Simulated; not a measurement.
# Hf2SiOF2: one candidate of a structure search, part 3 of 4

Aim: relax a trial structure of Hf2SiOF2 and see where it ends.

DFT PBE, scalar-relativistic, plane waves, PAW. Earlier steps stand in the parts before.

### 4 Final relaxation

The end of the coarse run is made exact in the group found at a tolerance of 0.06 Å and reduced to its primitive cell.

Contents of input.yaml:

```yaml
crystal:
  lattice:
    - [3.9586017167, 0.0, 0.0]
    - [0.0, 3.9586017167, 0.0]
    - [0.0, 0.0, 5.6221581065]
  atoms:
    - { symbol: Hf, position: [0.5, 0.5, 0.7443859594] }
    - { symbol: Hf, position: [0.5, 0.5, 0.2556140406] }
    - { symbol: Si, position: [0.0, 0.0, 0.5] }
    - { symbol: O, position: [0.0, 0.0, 0.0] }
    - { symbol: F, position: [0.5, 0.0, 0.0] }
    - { symbol: F, position: [0.0, 0.5, 0.0] }
basis:
  ecutwfc: 420
kpoints:
  mp_grid: { grid: [10, 10, 8] }
hamiltonian:
  xc: pbe
scf:
  occupations: { method: gaussian, width: 0.1 }
output:
  forces: true
  stress: true
  eigenvalues: true
  write_density: true
  write_potential: true
  elf: true
  volumetric_format: npy
relax:
  adjacent_minimum: "off"
  f_tol: 0.01
  max_steps: 80
  cell: { stress_tol: 0.05 }
```

Command:

```bash
$ dft run input.yaml --threads 1 --pin off --max-ram 2560MiB --backend cpu --events-out ev --progress --plain --runs-dir out
```

Output:

```text
Warning: RAYON_NUM_THREADS=1 ignored (pool sized by the plan → 1); use --threads N
[... 11 set-up lines as earlier in the session ...]
Crystal: 6 atoms, lattice volume = 88.102 Å³
Basis set: ecut = 420 eV, 1715 PW (Γ), exchange–correlation on 54×54×80 points (8 copies of the dense FFT grid, shifted against one another)
Bands: 46, of which v1, the nominal top of the filled ones, is band 38 counted from 1 (37 counted from 0)
[... 1 set-up line as earlier in the session ...]
Space group: P4/mmm (ITA 123), of the structure as read, at distance tolerance 4.4e-5 Å
k-points: 105 of 800
[... 12 set-up lines as earlier in the session ...]
SCF iter   1: F=—  HF=-34256.927708 eV  |F-HF|=—  |Δ(HF+E_count)|=         —  Δρ=2.05e-2  dr2=6.73e-1  ethr=1.77e-3  ⟨swp⟩=5.1  Hψ=15507  notcnv=0
preconditioner: auto → Kerker (q_TF=auto, 2.662 Å⁻¹)  [metal: Δε(μ)=0.003 eV  Ē_g=16.049 eV  σ=0.100 eV  W_gap=0.02  n_scr=28 (ndim 8)  ℏωp=33.6 eV  f_vac=0.000  D(μ)=4.64/eV (n_scr^D=36)]
SCF iter   2: F=—  HF=-34256.891510 eV  |F-HF|=—  |Δ(HF+E_count)|=   3.62e-2  Δρ=8.32e-3  dr2=1.64e-1  ethr=8.86e-4  ⟨swp⟩=1.0  Hψ=5673  notcnv=0
SCF iter   3: F=—  HF=-34256.878785 eV  |F-HF|=—  |Δ(HF+E_count)|=   1.27e-2  Δρ=2.47e-3  dr2=1.79e-2  ethr=2.16e-4  ⟨swp⟩=1.0  Hψ=4635  notcnv=0
SCF iter   4: F=—  HF=-34256.876630 eV  |F-HF|=—  |Δ(HF+E_count)|=   2.15e-3  Δρ=6.77e-4  dr2=7.18e-4  ethr=2.35e-5  ⟨swp⟩=1.6  Hψ=4888  notcnv=0
SCF iter   5: F=—  HF=-34256.876496 eV  |F-HF|=—  |Δ(HF+E_count)|=   1.34e-4  Δρ=2.51e-4  dr2=8.91e-5  ethr=9.45e-7  ⟨swp⟩=2.9  Hψ=7849  notcnv=0
SCF iter   6: F=—  HF=-34256.875614 eV  |F-HF|=—  |Δ(HF+E_count)|=   8.81e-4  Δρ=1.41e-4  dr2=2.00e-5  ethr=1.17e-7  ⟨swp⟩=2.0  Hψ=8631  notcnv=0  defer=2
SCF iter   7: F=—  HF=-34256.875590 eV  |F-HF|=—  |Δ(HF+E_count)|=   2.48e-5  Δρ=6.29e-5  dr2=3.82e-6  ethr=2.63e-8  ⟨swp⟩=2.0  Hψ=8582  notcnv=0  defer=2
SCF iter   8: F=—  HF=-34256.875590 eV  |F-HF|=—  |Δ(HF+E_count)|=   1.94e-8  Δρ=1.48e-5  dr2=1.97e-7  ethr=5.03e-9  ⟨swp⟩=2.0  Hψ=7445  notcnv=0  defer=2
SCF iter   9: F=-34256.875589 eV  HF=-34256.875590 eV  |F-HF|=1.74e-8  |Δ(HF+E_count)|=   2.21e-8  Δρ=4.38e-6  dr2=2.38e-8  ethr=1.32e-10  ⟨swp⟩=12.1  Hψ=32845  notcnv=0
SCF 1 converged in 9 iterations: F = -34256.875589 eV  dr2 = 2.38e-8
relax step   1: F+E_penalty+E_count = -34256.87558949 eV  Δ(F+E_penalty+E_count) = +0.000e0 eV  max|allowed force component| = 9.243e-2 eV/Å  Δτ_max = 0.0000 Å  P = -0.046 GPa  Ω = 88.102 Å³  (9 SCF iters, dr2 threshold 1.00e-7 eV, accepted)
Crystal: 6 atoms, lattice volume = 88.393 Å³
Basis set: ecut = 420 eV, 1739 PW (Γ), exchange–correlation on 54×54×80 points (8 copies of the dense FFT grid, shifted against one another)
[... 2 set-up lines as earlier in the session ...]
iter 1 solved again at ethr=8.89e-5 eV; its pass at ethr=3.10e-3 eV (dr2=6.76e-2 eV) is discarded
SCF iter   1: F=—  HF=-34256.902044 eV  |F-HF|=—  |Δ(HF+E_count)|=         —  Δρ=7.42e-3  dr2=6.44e-2  ethr=8.89e-5  ⟨swp⟩=1.0  Hψ=21681  notcnv=0
preconditioner: auto → Kerker (q_TF=auto, 2.660 Å⁻¹)  [metal: Δε(μ)=0.014 eV  Ē_g=16.007 eV  σ=0.100 eV  W_gap=0.08  n_scr=28 (ndim 8)  ℏωp=33.5 eV  f_vac=0.000  D(μ)=3.06/eV (n_scr^D=20)]
SCF iter   2: F=—  HF=-34256.893950 eV  |F-HF|=—  |Δ(HF+E_count)|=   8.09e-3  Δρ=3.30e-3  dr2=2.15e-2  ethr=8.48e-5  ⟨swp⟩=1.0  Hψ=4831  notcnv=0
SCF iter   3: F=—  HF=-34256.889213 eV  |F-HF|=—  |Δ(HF+E_count)|=   4.74e-3  Δρ=7.73e-4  dr2=1.86e-3  ethr=2.83e-5  ⟨swp⟩=2.0  Hψ=5243  notcnv=0
SCF iter   4: F=—  HF=-34256.888741 eV  |F-HF|=—  |Δ(HF+E_count)|=   4.72e-4  Δρ=3.47e-4  dr2=1.02e-4  ethr=2.45e-6  ⟨swp⟩=2.0  Hψ=6712  notcnv=0
SCF iter   5: F=—  HF=-34256.887870 eV  |F-HF|=—  |Δ(HF+E_count)|=   8.71e-4  Δρ=1.39e-4  dr2=2.58e-5  ethr=1.34e-7  ⟨swp⟩=2.0  Hψ=8096  notcnv=0
SCF iter   6: F=—  HF=-34256.887872 eV  |F-HF|=—  |Δ(HF+E_count)|=   1.55e-6  Δρ=6.26e-5  dr2=3.87e-6  ethr=3.39e-8  ⟨swp⟩=2.0  Hψ=8768  notcnv=0
SCF iter   7: F=-34256.887865 eV  HF=-34256.887865 eV  |F-HF|=2.76e-9  |Δ(HF+E_count)|=   6.87e-6  Δρ=2.52e-5  dr2=3.88e-7  ethr=7.89e-10  ⟨swp⟩=11.1  Hψ=44149  notcnv=0
SCF 2 converged in 7 iterations: F = -34256.887865 eV  dr2 = 3.88e-7
relax step   2: F+E_penalty+E_count = -34256.88786516 eV  Δ(F+E_penalty+E_count) = -1.228e-2 eV  max|allowed force component| = 2.630e-2 eV/Å  Δτ_max = 0.0080 Å  P = -0.699 GPa  Ω = 88.393 Å³  energy of the carried Pulay correction = -7.733e-4 eV  (7 SCF iters, dr2 threshold 6.00e-7 eV, accepted)
Crystal: 6 atoms, lattice volume = 87.544 Å³
Basis set: ecut = 420 eV, 1707 PW (Γ), exchange–correlation on 54×54×80 points (8 copies of the dense FFT grid, shifted against one another)
iter 1 solved again at ethr=1.94e-4 eV; its pass at ethr=3.10e-3 eV (dr2=1.48e-1 eV) is discarded
SCF iter   1: F=—  HF=-34256.905942 eV  |F-HF|=—  |Δ(HF+E_count)|=         —  Δρ=8.63e-3  dr2=1.46e-1  ethr=1.94e-4  ⟨swp⟩=1.0  Hψ=16763  notcnv=0
preconditioner: auto → Kerker (q_TF=auto, 2.665 Å⁻¹)  [metal: Δε(μ)=0.009 eV  Ē_g=16.035 eV  σ=0.100 eV  W_gap=0.05  n_scr=28 (ndim 8)  ℏωp=33.7 eV  f_vac=0.000  D(μ)=3.34/eV (n_scr^D=28)]
SCF iter   2: F=—  HF=-34256.896273 eV  |F-HF|=—  |Δ(HF+E_count)|=   9.67e-3  Δρ=3.52e-3  dr2=4.01e-2  ethr=1.93e-4  ⟨swp⟩=1.0  Hψ=4830  notcnv=0
SCF iter   3: F=—  HF=-34256.891987 eV  |F-HF|=—  |Δ(HF+E_count)|=   4.29e-3  Δρ=9.74e-4  dr2=3.57e-3  ethr=5.28e-5  ⟨swp⟩=1.5  Hψ=4879  notcnv=0
SCF iter   4: F=—  HF=-34256.891552 eV  |F-HF|=—  |Δ(HF+E_count)|=   4.35e-4  Δρ=5.60e-4  dr2=4.90e-4  ethr=4.70e-6  ⟨swp⟩=2.0  Hψ=7975  notcnv=0
SCF iter   5: F=—  HF=-34256.891187 eV  |F-HF|=—  |Δ(HF+E_count)|=   3.64e-4  Δρ=2.87e-4  dr2=9.49e-5  ethr=6.45e-7  ⟨swp⟩=2.0  Hψ=8259  notcnv=0
SCF iter   6: F=—  HF=-34256.890306 eV  |F-HF|=—  |Δ(HF+E_count)|=   8.81e-4  Δρ=1.03e-4  dr2=9.38e-6  ethr=1.25e-7  ⟨swp⟩=2.0  Hψ=7979  notcnv=0
SCF iter   7: F=-34256.890306 eV  HF=-34256.890306 eV  |F-HF|=1.61e-7  |Δ(HF+E_count)|=   3.38e-7  Δρ=2.09e-5  dr2=3.77e-7  ethr=7.89e-10  ⟨swp⟩=8.3  Hψ=38717  notcnv=0
SCF 3 converged in 7 iterations: F = -34256.890306 eV  dr2 = 3.77e-7
relax step   3: F+E_penalty+E_count = -34256.89030567 eV  Δ(F+E_penalty+E_count) = -2.441e-3 eV  max|allowed force component| = 1.365e-1 eV/Å  Δτ_max = 0.0057 Å  P = +0.443 GPa  Ω = 87.544 Å³  energy of the carried Pulay correction = +1.491e-3 eV  (7 SCF iters, dr2 threshold 6.00e-7 eV, accepted)
[... 13 lines left out ...]
relax step   4: F+E_penalty+E_count = -34256.89052153 eV  Δ(F+E_penalty+E_count) = -2.159e-4 eV  max|allowed force component| = 1.911e-2 eV/Å  Δτ_max = 0.0049 Å  P = +0.029 GPa  Ω = 87.840 Å³  energy of the carried Pulay correction = +6.980e-4 eV  (7 SCF iters, dr2 threshold 6.00e-7 eV, accepted)
[... 10 lines left out ...]
relax step   5: F+E_penalty+E_count = -34256.89045453 eV  Δ(F+E_penalty+E_count) = +6.700e-5 eV  max|allowed force component| = 1.848e-3 eV/Å  Δτ_max = 0.0005 Å  P = -0.009 GPa  Ω = 87.871 Å³  energy of the carried Pulay correction = +6.155e-4 eV  (6 SCF iters, dr2 threshold 2.28e-8 eV, accepted)
[... 12 lines left out ...]
relax step   6: F+E_penalty+E_count = -34256.89088272 eV  Δ(F+E_penalty+E_count) = -4.282e-4 eV  max|allowed force component| = 1.011e-3 eV/Å  Δτ_max = 0.0000 Å  P = -0.006 GPa  Ω = 87.871 Å³  stress off target by 1.28e-1 GPa  SCF on the basis re-selected at this cell (its energy is not comparable with the rows above)  (8 SCF iters)
[... 12 lines left out ...]
relax step   7: F+E_penalty+E_count = -34256.89100677 eV  Δ(F+E_penalty+E_count) = -1.241e-4 eV  max|allowed force component| = 2.625e-3 eV/Å  Δτ_max = 0.0004 Å  P = +0.014 GPa  Ω = 87.847 Å³  energy of the carried Pulay correction = +5.393e-5 eV  (7 SCF iters, dr2 threshold 4.07e-8 eV, accepted)
[... 13 lines left out ...]
relax step   8: F+E_penalty+E_count = -34256.89095913 eV  Δ(F+E_penalty+E_count) = +4.764e-5 eV  max|allowed force component| = 2.759e-3 eV/Å  Δτ_max = 0.0000 Å  P = +0.012 GPa  Ω = 87.847 Å³  stress off target by 5.13e-2 GPa  SCF on the basis re-selected at this cell (its energy is not comparable with the rows above)  (10 SCF iters)
[... 12 lines left out ...]
relax step   9: F+E_penalty+E_count = -34256.89094898 eV  Δ(F+E_penalty+E_count) = +1.014e-5 eV  max|allowed force component| = 3.119e-4 eV/Å  Δτ_max = 0.0003 Å  P = +0.000 GPa  Ω = 87.852 Å³  energy of the carried Pulay correction = -1.829e-5 eV  (7 SCF iters, dr2 threshold 6.57e-9 eV, accepted)
iter 1 solved again at ethr=1.75e-7 eV; its pass at ethr=3.10e-3 eV (dr2=1.33e-4 eV) is discarded
SCF iter   1: F=—  HF=-34256.891829 eV  |F-HF|=—  |Δ(HF+E_count)|=         —  Δρ=5.11e-5  dr2=2.07e-6  ethr=1.75e-7  ⟨swp⟩=3.0  Hψ=27522  notcnv=0
preconditioner: auto → Kerker (q_TF=auto, 2.663 Å⁻¹)  [metal: Δε(μ)=0.002 eV  Ē_g=16.038 eV  σ=0.100 eV  W_gap=0.01  n_scr=28 (ndim 8)  ℏωp=33.6 eV  f_vac=0.000  D(μ)=2.98/eV (n_scr^D=20)]
SCF iter   2: F=—  HF=-34256.890976 eV  |F-HF|=—  |Δ(HF+E_count)|=   8.53e-4  Δρ=2.99e-5  dr2=6.30e-7  ethr=2.73e-9  ⟨swp⟩=2.0  Hψ=8549  notcnv=0
SCF iter   3: F=—  HF=-34256.890976 eV  |F-HF|=—  |Δ(HF+E_count)|=   8.41e-8  Δρ=1.92e-5  dr2=2.69e-7  ethr=8.29e-10  ⟨swp⟩=1.0  Hψ=4830  notcnv=0
SCF iter   4: F=—  HF=-34256.890976 eV  |F-HF|=—  |Δ(HF+E_count)|=   1.64e-7  Δρ=8.36e-6  dr2=6.40e-8  ethr=3.54e-10  ⟨swp⟩=1.0  Hψ=4830  notcnv=0
SCF iter   5: F=—  HF=-34256.890976 eV  |F-HF|=—  |Δ(HF+E_count)|=   2.01e-8  Δρ=5.49e-6  dr2=2.92e-8  ethr=8.43e-11  ⟨swp⟩=1.0  Hψ=4830  notcnv=0
SCF iter   6: F=—  HF=-34256.890976 eV  |F-HF|=—  |Δ(HF+E_count)|=  7.28e-12  Δρ=4.17e-6  dr2=1.71e-8  ethr=3.84e-11  ⟨swp⟩=1.0  Hψ=4830  notcnv=0
SCF iter   7: F=—  HF=-34256.890976 eV  |F-HF|=—  |Δ(HF+E_count)|=  1.16e-10  Δρ=2.73e-6  dr2=7.32e-9  ethr=2.25e-11  ⟨swp⟩=1.0  Hψ=4830  notcnv=0
SCF iter   8: F=—  HF=-34256.890976 eV  |F-HF|=—  |Δ(HF+E_count)|=  1.46e-10  Δρ=1.36e-6  dr2=1.84e-9  ethr=9.63e-12  ⟨swp⟩=1.0  Hψ=4830  notcnv=0
SCF iter   9: F=—  HF=-34256.890976 eV  |F-HF|=—  |Δ(HF+E_count)|=  3.64e-11  Δρ=8.86e-7  dr2=7.96e-10  ethr=2.42e-12  ⟨swp⟩=1.0  Hψ=4830  notcnv=0
SCF iter  10: F=-34256.890976 eV  HF=-34256.890976 eV  |F-HF|=5.82e-11  |Δ(HF+E_count)|=  7.28e-12  Δρ=1.16e-7  dr2=2.79e-12  ethr=1.00e-12  ⟨swp⟩=5.0  Hψ=22929  notcnv=0
SCF 10 converged in 10 iterations: F = -34256.890976 eV  dr2 = 2.79e-12
relax step  10: F+E_penalty+E_count = -34256.89097639 eV  Δ(F+E_penalty+E_count) = -2.741e-5 eV  max|allowed force component| = 2.154e-4 eV/Å  Δτ_max = 0.0000 Å  P = +0.001 GPa  Ω = 87.852 Å³  stress off target by 5.96e-3 GPa  SCF on the basis re-selected at this cell (its energy is not comparable with the rows above)  (10 SCF iters)
basis re-selected at this cell: Δ(F+E_penalty+E_count) = -2.741e-5 eV, ΔP = +0.000 GPa vs the last step (what re-selecting the basis moved, of the pressure what is left beyond the Pulay correction that the steps carried, after the strain that the cell walked since its last selection, with what the two solves' SCF thresholds leave and, on support functions, any second-order correction that the steps lacked; it is no measure of the basis error at this ecutwfc). This SCF's stress stands 5.96e-3 GPa from its target on what of the cell is left free (relax.cell.stress_tol is 5.00e-2 GPa) and its largest allowed force component is 2.15e-4 eV/Å (relax.f_tol is 1.00e-2 eV/Å): within both
SCF converged after 10 iterations
Free energy (F): -34256.890976 eV
Harris-Foulkes:  -34256.890976 eV  (|F-HF|=5.82e-11)
Internal energy: -34256.876056 eV  (E = F + TS)
E sigma→0 (E₀):  -34256.883516 eV
Entropy (-TS):   -0.014921 eV (-2.487 meV/atom)
Fermi energy:    14.124821 eV
--- Per-component energies (eV) ---
  E_band       = -211.527665
  E_kinetic    = 1462.624449
  E_local      = -13909.770725  (includes V_loc(G=0)·N_el)
  E_nonlocal   = -2269.605090
  E_hartree    = 6343.485448
  E_xc         = -882.863514
  E_vxc        = -870.498069  (∫ρ·V_xc dr)
  E_paw        = -14919.900948  (= ΣΔE_a)
  E_vpaw       = 2688.744516  (= ΣTr[D̂ρ^β])
  E_aug_tail   = 0.006325  (compensation charges beyond the density's cutoff)
  E_ewald      = -10080.852001
  E_smearing   = -0.014921  (= −TS)
  E_closure    = 0.000000  (closes the sum)
  Σ components = -34256.890976   (vs F -34256.890976, Δ=0.00e0)
--- Forces (eV/Å), atoms counted from 1 ---
  atom   1  Hf     0.00000000     0.00000000    -0.00021538
  atom   2  Hf     0.00000000     0.00000000     0.00021538
  atom   3  Si    -0.00000000    -0.00000000     0.00000000
  atom   4  O      0.00000000    -0.00000000     0.00000000
  atom   5  F     -0.00000000     0.00000000     0.00000000
  atom   6  F      0.00000000     0.00000000     0.00000000
  max |Σ_I F_I| component: 1.05e-29 eV/Å
--- Stress (GPa, compression-positive) ---
       -0.002096       0.000000       0.000000
        0.000000      -0.002096       0.000000
        0.000000       0.000000       0.005959
  P = ⅓ Tr σ = 0.0006 GPa (0.006 kbar)
--- Band table (eV; the first three rows and the last of 105) ---
  k-point 0: bands = ["-49.4521", "-49.3780", "-18.4433", "-18.1440", "-18.1440", "-18.0181", "-18.0181", "-17.3413", "-11.9070", "-11.2421", "-2.6176", "0.5518", "0.5518", "0.5576", "0.5576", "0.5971", "0.5980", "0.6018", "0.6227", "0.6233", "0.6233", "0.6384", "0.6999", "0.6999", "0.7358", "5.0047", "5.0047", "5.5361", "5.6464", "6.6949", "7.0821", "7.0821", "11.1604", "11.5431", "13.1311", "13.1311", "13.1900", "14.0857", "14.8239", "14.8239", "14.9730", "16.0514", "16.1795", "16.7236", "17.7730", "17.7730"]
  k-point 1: bands = ["-49.4496", "-49.3806", "-18.4054", "-18.1394", "-18.1394", "-18.0229", "-18.0229", "-17.3866", "-11.9032", "-11.2421", "-2.6169", "0.5521", "0.5521", "0.5574", "0.5574", "0.5922", "0.6026", "0.6030", "0.6220", "0.6259", "0.6259", "0.6411", "0.6966", "0.6966", "0.7312", "5.0087", "5.0087", "5.1018", "6.1651", "6.6860", "7.0872", "7.0872", "11.1595", "11.7178", "13.1208", "13.1208", "13.2832", "13.8116", "14.8169", "14.8169", "15.0078", "15.9211", "16.1277", "16.9081", "17.6917", "17.6917"]
  k-point 2: bands = ["-49.4425", "-49.3878", "-18.2968", "-18.1263", "-18.1263", "-18.0363", "-18.0363", "-17.5130", "-11.8943", "-11.2420", "-2.6153", "0.5526", "0.5526", "0.5569", "0.5569", "0.5878", "0.6047", "0.6077", "0.6199", "0.6335", "0.6335", "0.6488", "0.6876", "0.6876", "0.7188", "4.7365", "5.0182", "5.0182", "6.6665", "6.7530", "7.0999", "7.0999", "11.1722", "12.1545", "13.0956", "13.0956", "13.3050", "13.5494", "14.8005", "14.8005", "15.1069", "15.5696", "15.9881", "17.0397", "17.5549", "17.5549"]
  k-point 104: bands = ["-49.4245", "-49.4022", "-18.1581", "-18.1581", "-18.1362", "-18.1362", "-17.9754", "-17.7755", "-11.4301", "-11.4301", "-3.9098", "0.5524", "0.5524", "0.5576", "0.5576", "0.5869", "0.5977", "0.6047", "0.6151", "0.6565", "0.6565", "0.6717", "0.6717", "0.6772", "0.6938", "5.1287", "6.7667", "6.7667", "6.9632", "7.2944", "8.3037", "8.5050", "10.6095", "10.6095", "11.8094", "11.8094", "11.8711", "12.8167", "13.3727", "15.8115", "16.0797", "16.0797", "16.1858", "16.4249", "16.9932", "17.5205"]
--- Relaxed structure (7 steps of the walk, 7 accepted, 3 SCFs on fresh bases) ---
  F+E_penalty+E_count = -34256.89097639 eV   max|allowed force component| = 2.154e-4 eV/Å   (the final SCF, on the basis selected at the relaxed cell)
  cell:  # Å, volume = 87.8515 Å³
    - [3.9190148311616717, -1.9275512150056085e-34, 0.0]
    - [-1.9275512150056085e-34, 3.9190148311616717, 0.0]
    - [0.0, 0.0, 5.719994464804812]
  atoms:
    - { symbol: Hf, position: [0.5, 0.5, 0.7425982268091638] }
    - { symbol: Hf, position: [0.5, 0.5, 0.2574017731908364] }
    - { symbol: Si, position: [5.182712534529644e-36, -4.078070214335779e-37, 0.5] }
    - { symbol: O, position: [5.265857655404451e-37, 5.78056554653421e-37, 0.0] }
    - { symbol: F, position: [0.5, 1.9796457351144598e-37, 0.0] }
    - { symbol: F, position: [9.363724327091376e-36, 0.5, 0.0] }
```

It took 9.5 min on 1 thread of Intel Xeon at 2.50GHz (Skylake/Cascade Lake), shared host; peak memory 0.63 GiB.

The steps of the relaxation:

```
step  E - E(step 1) (eV/cell)  largest force component (eV/Å)  pressure (GPa)  volume (Å³)
   1                   0.0000                          0.0924           -0.05        88.10
   2                  -0.0123                          0.0263           -0.70        88.39
   3                  -0.0147                          0.1365            0.44        87.54
   4                  -0.0149                          0.0191            0.03        87.84
   5                  -0.0149                          0.0018           -0.01        87.87
   6                  -0.0153                          0.0010           -0.01        87.87
   7                  -0.0154                          0.0026            0.01        87.85
   8                  -0.0154                          0.0028            0.01        87.85
   9                  -0.0154                          0.0003            0.00        87.85
  10                  -0.0154                          0.0002            0.00        87.85
```

Step 1 is the start. Steps 6, 8, 10 each repeat the geometry before them on a plane-wave basis chosen anew, so the energy can jump there without any move.

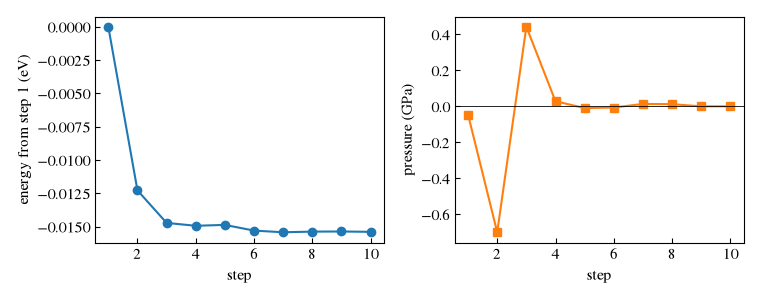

Energy and pressure along the relaxation.

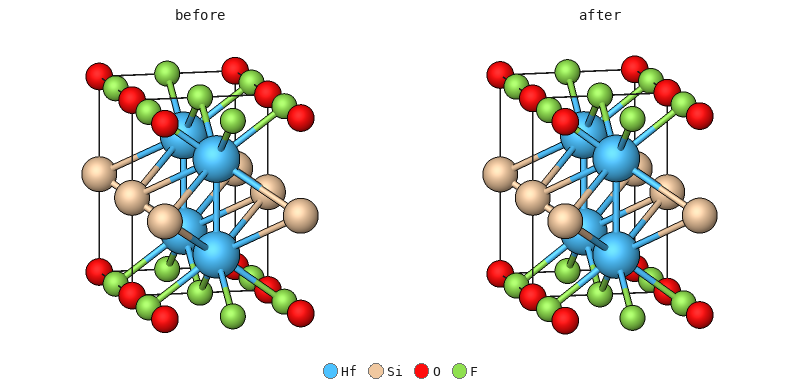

Before and after, at one scale.

|  | before | after | change |
| --- | --- | --- | --- |
| a (Å) | 3.959 | 3.919 | -1.0 % |
| b (Å) | 3.959 | 3.919 | -1.0 % |
| c (Å) | 5.622 | 5.720 | +1.7 % |
| volume (Å³/atom) | 14.68 | 14.64 | -0.3 % |
| shortest distance (Å) | 1.979 | 1.960 | -1.0 % |
| space group (0.01 Å) | P4/mmm | P4/mmm | same |

The run keeps the 16 symmetry operations of the start, so it could not have lowered the symmetry.

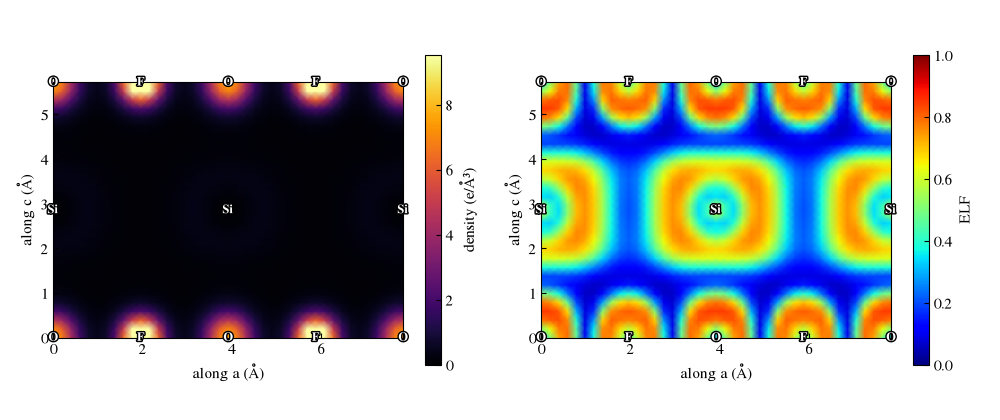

Density (left) and ELF (right) in a lattice plane of the grid's cell (edges 3.92 and 5.72 Å, at 0.000 of the third edge), which holds Si and O and F. Only atoms in the plane are labelled; the density scale stops at 9.52 e/Å³. Both are smooth fields of the valence electrons: close to the nuclei they are not physical.

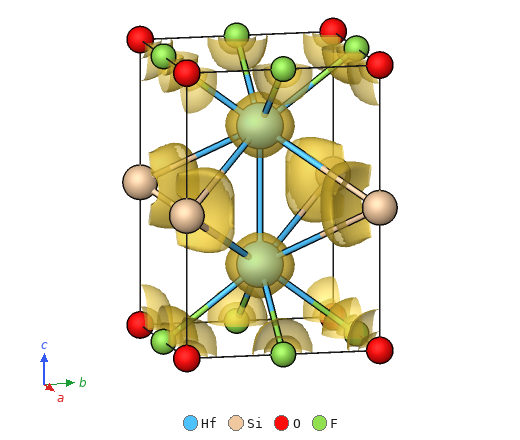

Surface of ELF = 0.76, drawn in one cell.

Maxima of ELF outside the ion cores: 0.85 in the shell around O, 0.6 Å from O; 0.82 on the Si–Hf line, 1.0 Å from Si; 0.81 in the shell around F, 0.6 Å from F.

[end of part 3 of 4]
